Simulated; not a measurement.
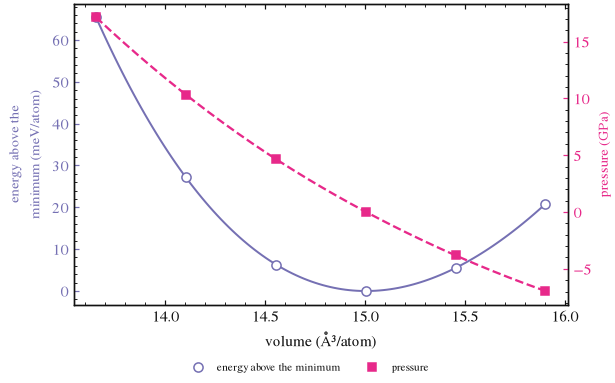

The figure shows the energy above the minimum and pressure against volume for CuAu, space group P4/mmm (No. 123) (cell built by us, not taken from a database).

Starting cell:
```xyz
2
Lattice="2.8676 0.0000 0.0000 0.0000 2.8676 0.0000 0.0000 0.0000 3.6491" Properties=species:S:1:pos:R:3 pbc="T T T"
Cu    1.4338    1.4338    1.8246
Au    0.0000    0.0000    0.0000
```

Computed with an electronic-structure code: third-order Birch-Murnaghan fit to density functional energies at scaled volumes of the given relaxed cell, shape and atoms relaxed at each volume; energies count from the fitted minimum; plane waves with PAW datasets, Γ-centred k mesh. Level: PBE, no spin polarisation.

wave cutoff 420 eV; k mesh 18×18×18; occupations Gaussian; smearing width 0.1 eV.

Give the fitted equation-of-state parameters.

Answer. A third-order Birch–Murnaghan fit gives V0 = 15.01 Å³/atom, B0 = 141 GPa and B′ = 5.5.

Read off the course of the pressure.

Answer. It falls from 17.14 GPa at volume 13.653 Å³/atom to −6.95 GPa at 15.904 Å³/atom, and changes sign near 15.01 Å³/atom.

Wall-clock times with 2 atoms in the input, where recorded: PBE fixed-volume relaxation (5 runs), 99 s to 3.3 min each; PBE cell relaxation, 11 min. They ran on one thread of Intel Xeon at 2.5 GHz (Skylake/Cascade Lake). This isn't a like-for-like benchmark. The hosts were shared with other jobs. The program was a development build.
